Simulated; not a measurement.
## Single-point calculation, with input and output: SiH3

SiH3, multiplicity 2, computed with UKS PBE-D4/def2-TZVPP.

The geometry comes from this level: PBE0-D4/def2-TZVP.

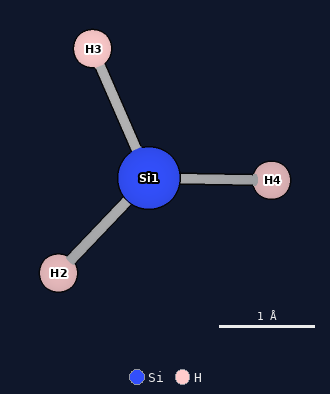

**Figure 1.** The input geometry (ball-and-stick view, seen at a tilt; atoms are numbered from 1 in the order of the input). Bond lengths as drawn: H–Si 1.49 Å.

## Input file
```yaml
crystal:
  periodic: [false, false, false]
  atoms:
    - {symbol: Si, position_ang: [-0.759555, -0.620519, -2.269876]}
    - {symbol: H, position_ang: [-0.042977, 0.668954, -2.450685]}
    - {symbol: H, position_ang: [-0.451803, -1.566364, -3.374210]}
    - {symbol: H, position_ang: [-2.224435, -0.407728, -2.136442]}
basis:
  gaussian: {orbitals: def2-TZVPP}
magnetization: {spin_polarized: true, initial_magnetization: 1}
hamiltonian: {xc: pbe, dispersion: d4}
```

Run on 8 threads of Arm Neoverse V1, 23 GiB of memory available, shared host.

Launched with:
```bash
dft run in.yaml --threads 8 --pin off --events-out ev --progress --plain --max-ram 19148MiB
```

## What the program printed
```
Functional definition: PBE
  name "PBE"
  cite "Perdew, Burke & Ernzerhof, Phys. Rev. Lett. 77, 3865 (1996) doi:10.1103/PhysRevLett.77.3865"
  parent pbe
  parameter kappa = 0.804
  parameter beta = 0.06672455060314922
  exchange = pbe_x(kappa = kappa, mu = beta*pi^2/3)
  correlation = pbe_c(beta = beta)
465 factors; their error is unknown
mean field evaluation 1: about -7919.7902 eV, gradient 1.0e1 eV
mean field evaluation 2: about -7920.3570 eV, gradient 6.1e0 eV
mean field evaluation 4: about -7920.6239 eV, gradient 1.0e-1 eV
mean field evaluation 8: about -7920.6066 eV, gradient 7.3e-3 eV
mean field -7920.60658728 eV, -291.0769233024 hartree, gradient 7.4e-5 eV, S^2 0.752840; 0 other end points of the search recorded, 0 dependent functions left out
reference -7920.60662209 eV, -291.0769245819 hartree; 9, 8 occupied and 75, 76 virtual orbitals, 465 factors
Total energy: -7920.64094614 eV, -291.0781859676 hartree
```

## Results in brief

- outcome: converged
- total energy: −7920.6409 eV
- mean-field energy: −7920.6066 eV
- dispersion energy: −0.0343 eV
- ⟨S²⟩: 0.753
- SCF solution under orbital rotations: stable
- peak memory: 0.53 GiB

Timing: the PBE-D4/def2-TZVPP run behind this (4 atoms in its input) needed 0.3 s (wall time) on 8 threads of Arm Neoverse V1. The machine was shared with other jobs. The program was a development build.
